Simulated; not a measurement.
# Atomic motion in the optical modes of La₂O₃

La₂O₃ in the trigonal space group P3̄m1; a = 3.883 Å and c = 5.951 Å. Drawn are three of the zone-centre modes. The arrows give direction and relative size of each atom's displacement. Modes computed with LDA by linear response (a plane-wave cutoff of 420 eV and 9 × 9 × 4 k-points), at the computed lattice constants.

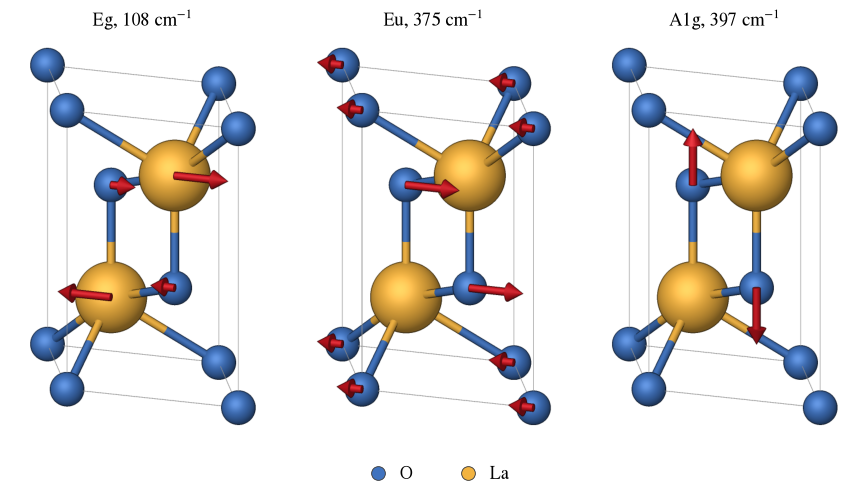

- The Eg mode at 108 cm⁻¹ is twofold, so the motion can also point elsewhere; in it La has 98 % of the kinetic energy. It is seen in Raman scattering.
- The Eu mode at 375 cm⁻¹ is twofold, so the motion can also point elsewhere; in it O has 94 % of the kinetic energy.
- The A1g mode at 397 cm⁻¹: O has 96 % of the kinetic energy. It is seen in Raman scattering.
- For polar vibrations these are the transverse frequencies; the longitudinal partner, which the crystal's own electric field lifts, lies higher.

The run (DFPT phonons and Raman tensors, LDA, La2O3, 5 atoms, k-mesh 9×9×4, cutoff 420 eV) took 6.2 min on 4 threads of Arm Neoverse V2, shared host.
